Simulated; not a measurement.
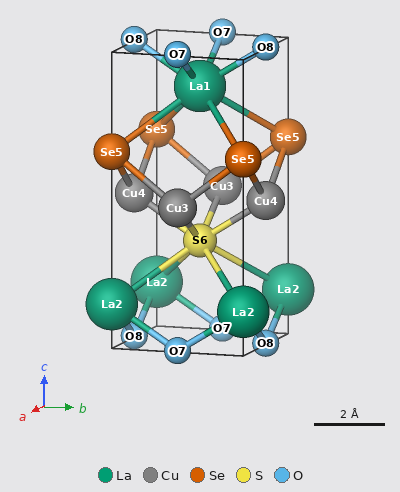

*The structure (ball-and-stick view of the cell of the calculation, seen slightly off an axis; atoms are numbered from 1 in the order of the input). An atom can appear more than once, as a periodic image.*

## Band-structure calculation, with input and output: La₂Cu₂SeSO₂

- system: La₂Cu₂SeSO₂ (8 atoms in the cell)
- method: DFT, PBE with spin-orbit coupling, plane waves, PAW

The structure derives from a Materials Project entry. The geometry comes from this level: r2SCAN. Figures and captions count atoms from 1; the log counts them from 0 in places.

### The input
```yaml
crystal:
  lattice:
    - [4.0174908845, 0.0, 0.0]
    - [0.0, 4.0174908845, 0.0]
    - [0.0, 0.0, 8.6906528047]
  atoms:
    - { symbol: La, position: [0.5, 0.5, 0.861101267] }
    - { symbol: La, position: [0.0, 0.0, 0.1494197628] }
    - { symbol: Cu, position: [0.0, 0.5, 0.4872063774] }
    - { symbol: Cu, position: [0.5, 0.0, 0.4872063774] }
    - { symbol: Se, position: [0.0, 0.0, 0.664372884] }
    - { symbol: S, position: [0.5, 0.5, 0.3396489538] }
    - { symbol: O, position: [0.0, 0.5, 0.0055211888] }
    - { symbol: O, position: [0.5, 0.0, 0.0055211888] }
kpoints:
  mp_grid: { grid: [6, 6, 4] }
  band_path:
    path:
      - [0.0, 0.0, 0.0]
      - [0.0, 0.5, 0.0]
      - [0.5, 0.5, 0.0]
      - [0.0, 0.0, 0.5]
      - [0.0, 0.5, 0.5]
      - [0.5, 0.5, 0.5]
    npoints: 1
hamiltonian:
  xc: pbe
scf:
  occupations: { method: fixed }
  n_extra_bands: 12
magnetization:
  noncollinear: true
  spin_orbit: true
output:
  forces: true
  stress: true
  eigenvalues: true
```

Run as:
```bash
dft run input.yaml --threads 4 --pin off --max-ram 5529MiB --backend cpu --events-out ev --progress --plain --runs-dir out
```

### Log
```
scf.n_extra_bands = 12 over 94 filled bands (N_el = 94.0): the run solves 106 bands
Engine: dft, aarch64-unknown-linux-gnu
Pseudopotentials: kind: paw_fr
Pseudopotential: La, paw_fr, valence charge 11, recommended cutoff 420 eV (normal), La.paw#standard-fr
Pseudopotential: Cu, paw_fr, valence charge 19, recommended cutoff 420 eV (normal), Cu.paw#standard-fr
Pseudopotential: Se, paw_fr, valence charge 16, recommended cutoff 420 eV (normal), Se.paw#standard-fr
Pseudopotential: S, paw_fr, valence charge 6, recommended cutoff 420 eV (normal), S.paw#standard-fr
Pseudopotential: O, paw_fr, valence charge 6, recommended cutoff 420 eV (normal), O.paw#standard-fr
Functional definition: PBE
  parameter kappa = 0.804
  parameter beta = 0.06672455060314922
  exchange = pbe_x(kappa = kappa, mu = beta*pi^2/3)
  correlation = pbe_c(beta = beta)
non-collinear run that drives no moment, with spin-orbit: no starting moment large enough to seed its density (crystal.atoms[].spin), no starting occupations that ask for one, no magnetisation constraint and no magnetic field, so the semilocal B_xc is pinned to zero
Crystal: 8 atoms, lattice volume = 140.269 Å³
Basis set: ecut = 420 eV, 2733 PW (Γ), exchange–correlation on 54×54×120 points (8 copies of the dense FFT grid, shifted against one another)
Bands: 106, of which v1, the nominal top of the filled ones, is band 94 counted from 1 (93 counted from 0)
Symmetry: 8 space group operations + 8 with time reversal
Magnetic group: BNS 99.164 (UNI 824), of the structure as read, at distance tolerance 5.2e-5 Å
k-points: 30 of 144 (time reversal used)
Projection manifold: j_resolved (fully-relativistic pseudo-atomic orbitals)
Non-local potential: La, projectors of the file, l = 0: 3, l = 1: 4, l = 2: 4, l = 3: 6
Non-local potential: Cu, projectors of the file, l = 0: 3, l = 1: 4, l = 2: 6, l = 3: 2
Non-local potential: Se, projectors of the file, l = 0: 2, l = 1: 4, l = 2: 6, l = 3: 2
Non-local potential: S, projectors of the file, l = 0: 2, l = 1: 4, l = 2: 4
Non-local potential: O, projectors of the file, l = 0: 2, l = 1: 4, l = 2: 2
PAW form: soft (Blöchl's): semilocal exchange-correlation on the pseudo side does not see the compensation charge
PAW one-centre angular grid: La, 590 points (default); XC on 64 Gauss nodes
PAW one-centre angular grid: Cu, 590 points (default); XC on 64 Gauss nodes
PAW one-centre angular grid: Se, 590 points (default); XC on 96 Gauss nodes
PAW one-centre angular grid: S, 110 points (default); XC on 64 Gauss nodes
PAW one-centre angular grid: O, 110 points (default); XC on 64 Gauss nodes
Initial density: superposition of atomic densities (chi_scale 0.1, normalization cell, long waves kept (reshape's long-wave potential 0.41 eV rms))
Initial wavefunctions: pseudopotential atomic-orbital guess
Functional: x = pbe(κ = 0.804, μ = 0.2195149727645171), c = pbe(β = 0.06672455060314922)
SCF iter   1: F=—  HF=-33280.700284 eV  |F-HF|=—  |Δ(HF+E_count)|=         —  Δρ=6.36e-2  dr2=7.64e0  dr2_m=0.00e0 (ungated)  ethr=3.10e-3  |M|=0.00e0 ∫|m|=0.00e0 μB  |m|>n=0.0e0 m-floor=0.0e0 τ_xc=0.0e0  β_m=0.30  ⟨swp⟩=4.9  Hψ=13635  notcnv=0  defer=164
preconditioner: auto → Resta (q_TF=auto, 2.552 Å⁻¹)  ε∞=9.8  [insulator: Δε(μ)=0.461 eV  Ē_g=8.468 eV  n_scr=38 (ndim 8)  ℏωp=25.1 eV  f_vac=0.000  ε∞_Penn≈9.8]
spin=Noncollinear: Resta preconditioning applied to the charge; magnetization (m_x, m_y, m_z) channels mix plain (no charge-response kernel on spin).
SCF iter   2: F=—  HF=-33279.737267 eV  |F-HF|=—  |Δ(HF+E_count)|=   9.63e-1  Δρ=2.74e-2  dr2=2.15e0  dr2_m=0.00e0 (ungated)  ethr=3.10e-3  |M|=0.00e0 ∫|m|=0.00e0 μB  |m|>n=0.0e0 m-floor=0.0e0 τ_xc=0.0e0  β_m=0.38  ⟨swp⟩=4.6  Hψ=5592  notcnv=0  defer=202
SCF iter   3: F=—  HF=-33279.461808 eV  |F-HF|=—  |Δ(HF+E_count)|=   2.75e-1  Δρ=2.28e-2  dr2=8.43e-1  dr2_m=0.00e0 (ungated)  ethr=2.29e-3  |M|=0.00e0 ∫|m|=0.00e0 μB  |m|>n=0.0e0 m-floor=0.0e0 τ_xc=0.0e0  β_m=0.43  ⟨swp⟩=4.2  Hψ=4507  notcnv=0  defer=219
SCF iter   4: F=—  HF=-33279.344383 eV  |F-HF|=—  |Δ(HF+E_count)|=   1.17e-1  Δρ=1.12e-2  dr2=2.01e-1  dr2_m=0.00e0 (ungated)  ethr=8.97e-4  |M|=0.00e0 ∫|m|=0.00e0 μB  |m|>n=0.0e0 m-floor=0.0e0 τ_xc=0.0e0  β_m=0.41  ⟨swp⟩=4.4  Hψ=5345  notcnv=0  defer=236
SCF iter   5: F=—  HF=-33279.315296 eV  |F-HF|=—  |Δ(HF+E_count)|=   2.91e-2  Δρ=4.05e-3  dr2=3.13e-2  dr2_m=0.00e0 (ungated)  ethr=2.14e-4  |M|=0.00e0 ∫|m|=0.00e0 μB  |m|>n=0.0e0 m-floor=0.0e0 τ_xc=0.0e0  β_m=0.71  ⟨swp⟩=4.1  Hψ=4680  notcnv=0  defer=240
SCF iter   6: F=—  HF=-33279.320278 eV  |F-HF|=—  |Δ(HF+E_count)|=   4.98e-3  Δρ=2.07e-3  dr2=6.76e-3  dr2_m=0.00e0 (ungated)  ethr=3.33e-5  |M|=0.00e0 ∫|m|=0.00e0 μB  |m|>n=0.0e0 m-floor=0.0e0 τ_xc=0.0e0  β_m=0.70  ⟨swp⟩=3.8  Hψ=5069  notcnv=0  defer=242
SCF iter   7: F=—  HF=-33279.319984 eV  |F-HF|=—  |Δ(HF+E_count)|=   2.94e-4  Δρ=4.62e-4  dr2=4.12e-4  dr2_m=0.00e0 (ungated)  ethr=7.19e-6  |M|=0.00e0 ∫|m|=0.00e0 μB  |m|>n=0.0e0 m-floor=0.0e0 τ_xc=0.0e0  β_m=0.78  ⟨swp⟩=3.8  Hψ=5821  notcnv=0  defer=244
SCF iter   8: F=—  HF=-33279.320160 eV  |F-HF|=—  |Δ(HF+E_count)|=   1.76e-4  Δρ=4.40e-4  dr2=2.12e-4  dr2_m=0.00e0 (ungated)  ethr=4.38e-7  |M|=0.00e0 ∫|m|=0.00e0 μB  |m|>n=0.0e0 m-floor=0.0e0 τ_xc=0.0e0  β_m=0.89  ⟨swp⟩=2.2  Hψ=5863  notcnv=0  defer=241
SCF iter   9: F=—  HF=-33279.320159 eV  |F-HF|=—  |Δ(HF+E_count)|=   9.93e-7  Δρ=5.37e-5  dr2=7.45e-6  dr2_m=0.00e0 (ungated)  ethr=2.26e-7  |M|=0.00e0 ∫|m|=0.00e0 μB  |m|>n=0.0e0 m-floor=0.0e0 τ_xc=0.0e0  β_m=0.89  ⟨swp⟩=2.0  Hψ=4276  notcnv=0  defer=231
SCF iter  10: F=—  HF=-33279.320262 eV  |F-HF|=—  |Δ(HF+E_count)|=   1.03e-4  Δρ=3.92e-5  dr2=1.95e-6  dr2_m=0.00e0 (ungated)  ethr=7.92e-9  |M|=0.00e0 ∫|m|=0.00e0 μB  |m|>n=0.0e0 m-floor=0.0e0 τ_xc=0.0e0  β_m=0.95  ⟨swp⟩=2.0  Hψ=5110  notcnv=0  defer=226
SCF iter  11: F=—  HF=-33279.320262 eV  |F-HF|=—  |Δ(HF+E_count)|=   1.47e-7  Δρ=1.47e-5  dr2=2.73e-7  dr2_m=0.00e0 (ungated)  ethr=2.08e-9  |M|=0.00e0 ∫|m|=0.00e0 μB  |m|>n=0.0e0 m-floor=0.0e0 τ_xc=0.0e0  β_m=0.93  ⟨swp⟩=2.0  Hψ=4820  notcnv=0  defer=226
SCF iter  12: F=—  HF=-33279.320262 eV  |F-HF|=—  |Δ(HF+E_count)|=   1.77e-8  Δρ=1.37e-5  dr2=2.04e-7  dr2_m=0.00e0 (ungated)  ethr=1.06e-10  |M|=0.00e0 ∫|m|=0.00e0 μB  |m|>n=0.0e0 m-floor=0.0e0 τ_xc=0.0e0  β_m=0.78  ⟨swp⟩=17.1  Hψ=18392  notcnv=0
SCF iter  13: F=-33279.320262 eV  HF=-33279.320262 eV  |F-HF|=5.80e-8  |Δ(HF+E_count)|=   2.36e-8  Δρ=7.24e-6  dr2=5.42e-8  dr2_m=0.00e0 (ungated)  ethr=1.06e-10  |M|=0.00e0 ∫|m|=0.00e0 μB  |m|>n=0.0e0 m-floor=0.0e0 τ_xc=0.0e0  ⟨swp⟩=3.0  Hψ=11186  notcnv=0
SCF 1 converged in 13 iterations: F = -33279.320262 eV  dr2 = 5.42e-8
  greatest PAW one-centre occupation: 1.000 electrons in one spin orbital (limit 2), on the Cu atom at site 3 (counted from 0), in its partial waves of l = 0
```

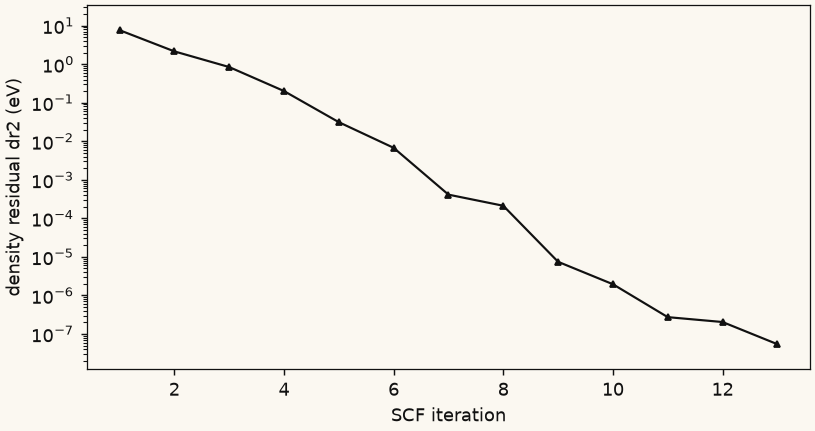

*Convergence of the self-consistent field: density residual dr2 against the SCF iteration.*

The residual falls at every step.

```
NSCF: frozen V_eff on 6 k-points
SCF converged after 13 iterations
Magnetization: |M| = 0.0000 μB,  M = (+0.0000, +0.0000, +0.0000) μB
Absolute magnetization: 0.0000 μB (∫|m|)
  site 0: m = (+0.0000, +0.0000, +0.0000) μB, |m| = 0.0000 μB  (R = 0.98 Å)
  site 1: m = (+0.0000, +0.0000, +0.0000) μB, |m| = 0.0000 μB  (R = 0.98 Å)
  site 2: m = (+0.0000, +0.0000, +0.0000) μB, |m| = 0.0000 μB  (R = 0.98 Å)
  site 3: m = (+0.0000, +0.0000, +0.0000) μB, |m| = 0.0000 μB  (R = 0.98 Å)
  site 4: m = (+0.0000, +0.0000, +0.0000) μB, |m| = 0.0000 μB  (R = 1.04 Å)
  site 5: m = (+0.0000, +0.0000, +0.0000) μB, |m| = 0.0000 μB  (R = 0.98 Å)
  site 6: m = (+0.0000, +0.0000, +0.0000) μB, |m| = 0.0000 μB  (R = 0.98 Å)
  site 7: m = (+0.0000, +0.0000, +0.0000) μB, |m| = 0.0000 μB  (R = 0.98 Å)
Free energy (F): -33279.320262 eV
Harris-Foulkes:  -33279.320262 eV  (|F-HF|=5.80e-8)
Internal energy: -33279.320262 eV  (E = F + TS)
E sigma→0 (E₀):  -33279.320262 eV
Fermi energy:    11.853396 eV
--- Per-component energies (eV) ---
  E_band       = -1209.505052
  E_kinetic    = 1566.116499
  E_local      = -16750.509687  (includes V_loc(G=0)·N_el)
  E_nonlocal   = 518.811807
  E_hartree    = 7639.286206
  E_xc         = -808.249403
  E_vxc        = -902.374937  (∫ρ·V_xc dr)
  E_paw        = -17014.977930  (= ΣΔE_a)
  E_vpaw       = -920.160415  (= ΣTr[D̂ρ^β])
  E_aug_tail   = 0.004761  (compensation charges beyond the density's cutoff)
  E_ewald      = -8429.802513
  E_smearing   = -0.000000  (= −TS)
  E_closure    = -0.000000  (closes the sum)
  Σ components = -33279.320262   (vs F -33279.320262, Δ=0.00e0)
--- Forces (eV/Å), atoms counted from 1 ---
  atom   1  La    -0.00000000    -0.00000000    -0.08290283
  atom   2  La     0.00000000     0.00000000     0.09255382
  atom   3  Cu    -0.00000000    -0.00000000    -0.01529457
  atom   4  Cu    -0.00000000     0.00000000    -0.01529457
  atom   5  Se     0.00000000     0.00000000     0.17025111
  atom   6  S     -0.00000000     0.00000000    -0.13993793
  atom   7  O      0.00000000    -0.00000000    -0.00471726
  atom   8  O     -0.00000000     0.00000000    -0.00471726
  max |Σ_I F_I| component: 5.95e-5 eV/Å
--- Stress (GPa, compression-positive) ---
        1.368693       0.000000       0.000000
        0.000000       1.368693       0.000000
        0.000000       0.000000       1.113735
  P = ⅓ Tr σ = 1.2837 GPa (12.837 kbar)
--- Band table (eV; the first three rows and the last of 30) ---
  k-point 0: bands = ["-100.0914", "-100.0914", "-100.0894", "-100.0894", "-59.2492", "-59.2492", "-59.2413", "-59.2413", "-56.6626", "-56.6626", "-56.6599", "-56.6599", "-56.6588", "-56.6588", "-56.6439", "-56.6439", "-36.2526", "-36.2526", "-36.2436", "-36.2436", "-35.3591", "-35.3591", "-35.3572", "-35.3572", "-35.3478", "-35.3478", "-20.0598", "-20.0598", "-19.8455", "-19.8455", "-7.4275", "-7.4275", "-5.8818", "-5.8818", "-5.2225", "-5.2225", "-4.9849", "-4.9849", "-3.2409", "-3.2409", "-2.9216", "-2.9216", "-2.7228", "-2.7228", "-2.4624", "-2.4624", "-1.2426", "-1.2426", "-1.0085", "-1.0085", "6.4846", "6.4846", "6.7554", "6.7554", "7.4030", "7.4030", "7.4407", "7.4407", "7.4417", "7.4417", "7.6780", "7.6780", "7.7871", "7.7871", "8.1414", "8.1414", "8.3871", "8.3871", "8.5483", "8.5483", "8.8573", "8.8573", "9.1732", "9.1732", "9.2164", "9.2164", "9.6581", "9.6581", "9.7568", "9.7568", "10.0755", "10.0755", "10.2372", "10.2372", "10.3576", "10.3576", "10.4641", "10.4641", "11.3713", "11.3713", "11.7867", "11.7867", "11.8534", "11.8534", "13.3774", "13.3774", "13.5120", "13.5120", "13.9696", "13.9696", "14.0116", "14.0116", "14.6804", "14.6804", "14.8448", "14.8448"]
  k-point 1: bands = ["-100.0914", "-100.0914", "-100.0894", "-100.0894", "-59.2492", "-59.2492", "-59.2413", "-59.2413", "-56.6626", "-56.6626", "-56.6599", "-56.6599", "-56.6588", "-56.6588", "-56.6439", "-56.6439", "-36.2527", "-36.2527", "-36.2436", "-36.2436", "-35.3591", "-35.3591", "-35.3572", "-35.3572", "-35.3478", "-35.3478", "-20.0598", "-20.0598", "-19.8456", "-19.8456", "-7.4266", "-7.4266", "-5.8818", "-5.8818", "-5.2263", "-5.2263", "-4.9845", "-4.9845", "-3.2408", "-3.2408", "-2.9797", "-2.9797", "-2.7228", "-2.7228", "-2.3256", "-2.3256", "-1.4264", "-1.4264", "-0.8994", "-0.8994", "6.1729", "6.1729", "7.1766", "7.1766", "7.3708", "7.3708", "7.4084", "7.4084", "7.4351", "7.4351", "7.7455", "7.7455", "7.8635", "7.8635", "8.0815", "8.0815", "8.3304", "8.3304", "8.4718", "8.4718", "8.8546", "8.8546", "9.1943", "9.1943", "9.2575", "9.2575", "9.6783", "9.6783", "9.7965", "9.7965", "10.0773", "10.0773", "10.2571", "10.2571", "10.3754", "10.3754", "10.4619", "10.4619", "11.1591", "11.1591", "11.7396", "11.7396", "11.8053", "11.8053", "13.4053", "13.4053", "13.7358", "13.7358", "13.9341", "13.9341", "14.0415", "14.0415", "14.6896", "14.6896", "14.8584", "14.8584"]
  k-point 2: bands = ["-100.0914", "-100.0914", "-100.0894", "-100.0894", "-59.2492", "-59.2492", "-59.2413", "-59.2413", "-56.6626", "-56.6626", "-56.6599", "-56.6599", "-56.6588", "-56.6588", "-56.6439", "-56.6439", "-36.2527", "-36.2527", "-36.2436", "-36.2436", "-35.3591", "-35.3591", "-35.3572", "-35.3572", "-35.3478", "-35.3478", "-20.0598", "-20.0598", "-19.8456", "-19.8456", "-7.4256", "-7.4256", "-5.8818", "-5.8818", "-5.2301", "-5.2301", "-4.9841", "-4.9841", "-3.2408", "-3.2408", "-3.0227", "-3.0227", "-2.7229", "-2.7229", "-2.1721", "-2.1721", "-1.5959", "-1.5959", "-0.8365", "-0.8365", "6.0184", "6.0184", "7.3436", "7.3436", "7.3823", "7.3823", "7.4292", "7.4292", "7.4934", "7.4934", "7.8159", "7.8159", "7.9469", "7.9469", "7.9723", "7.9723", "8.2666", "8.2666", "8.3855", "8.3855", "8.8530", "8.8530", "9.2134", "9.2134", "9.2928", "9.2928", "9.6986", "9.6986", "9.8479", "9.8479", "10.0790", "10.0790", "10.2782", "10.2782", "10.3953", "10.3953", "10.4576", "10.4576", "10.9572", "10.9572", "11.6933", "11.6933", "11.7563", "11.7563", "13.4443", "13.4443", "13.8443", "13.8443", "13.9075", "13.9075", "14.1516", "14.1516", "14.6948", "14.6948", "14.8640", "14.8640"]
  k-point 29: bands = ["-100.0904", "-100.0904", "-100.0904", "-100.0904", "-59.2454", "-59.2454", "-59.2453", "-59.2453", "-56.6638", "-56.6638", "-56.6630", "-56.6630", "-56.6498", "-56.6498", "-56.6488", "-56.6488", "-36.2526", "-36.2526", "-36.2435", "-36.2435", "-35.3590", "-35.3590", "-35.3572", "-35.3572", "-35.3476", "-35.3476", "-19.8559", "-19.8559", "-19.8364", "-19.8364", "-7.7319", "-7.7319", "-7.7270", "-7.7270", "-4.9547", "-4.9547", "-4.9466", "-4.9466", "-3.2259", "-3.2259", "-3.2110", "-3.2110", "-1.5820", "-1.5820", "-1.5798", "-1.5798", "-1.1516", "-1.1516", "-1.0130", "-1.0130", "6.0178", "6.0178", "6.0597", "6.0597", "7.1753", "7.1753", "7.1895", "7.1895", "7.7698", "7.7698", "7.8494", "7.8494", "8.6967", "8.6967", "8.7638", "8.7638", "8.9794", "8.9794", "8.9988", "8.9988", "9.1517", "9.1517", "9.1708", "9.1708", "9.2478", "9.2478", "9.2518", "9.2518", "9.3244", "9.3244", "9.5107", "9.5107", "9.8438", "9.8438", "9.8805", "9.8805", "9.9545", "9.9545", "9.9561", "9.9561", "10.5956", "10.5956", "10.6317", "10.6317", "14.3169", "14.3169", "14.5692", "14.5692", "14.6823", "14.6823", "14.6847", "14.6847", "14.8446", "14.8446", "14.8523", "14.8523"]
```

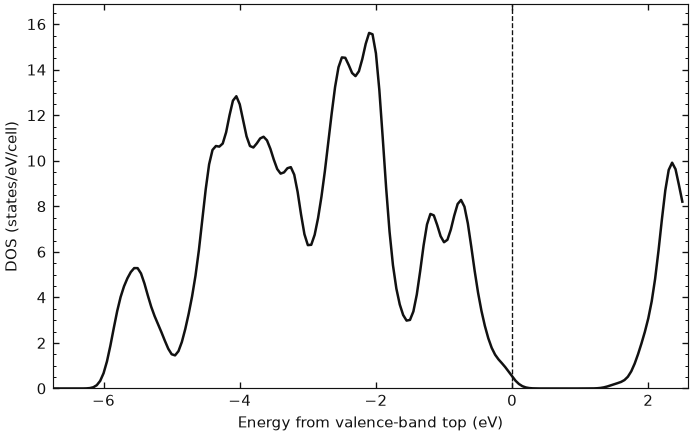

*Density of states (the curve is built from the levels of the k mesh with Gaussians 0.3 eV wide, which also blur the band edges), with energies from the valence-band top.*

There is a gap of 1.52 eV on the k-point mesh. Small ripples come from the finite k-point mesh.

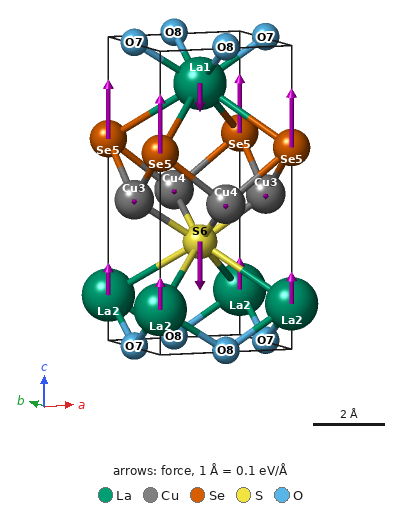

*Forces on the atoms as pink arrows (ball-and-stick view of the cell of the calculation, seen slightly off an axis; atoms are numbered from 1 in the order of the input); the smallest are left out.*

The largest act on Se5 (0.17 eV/Å); S6 (0.14 eV/Å); La2 (0.09 eV/Å); La1 (0.08 eV/Å). The geometry is not a stationary point of this energy.

### Key numbers

```tsv
quantity	value
outcome	converged
space group (tolerance 0.01 Å)	P4mm (99)
electrons treated	94
free energy	−33279.3203 eV
Fermi energy	11.853 eV
gap on the k-point mesh	1.52 eV
net moment of the cell	0.00 μB
integrated absolute moment	0.00 μB
pressure	1.28 GPa
largest force (length of the vector)	0.170 eV/Å
hardware	4 threads of Arm Neoverse V2, 24 GiB of memory available, shared host
wall time	81 s (CPU time 5.4 min)
peak memory	2.1 GiB
```

### Remarks

Semilocal DFT without U tends to delocalise the d electrons of such compounds and to underestimate the gap.
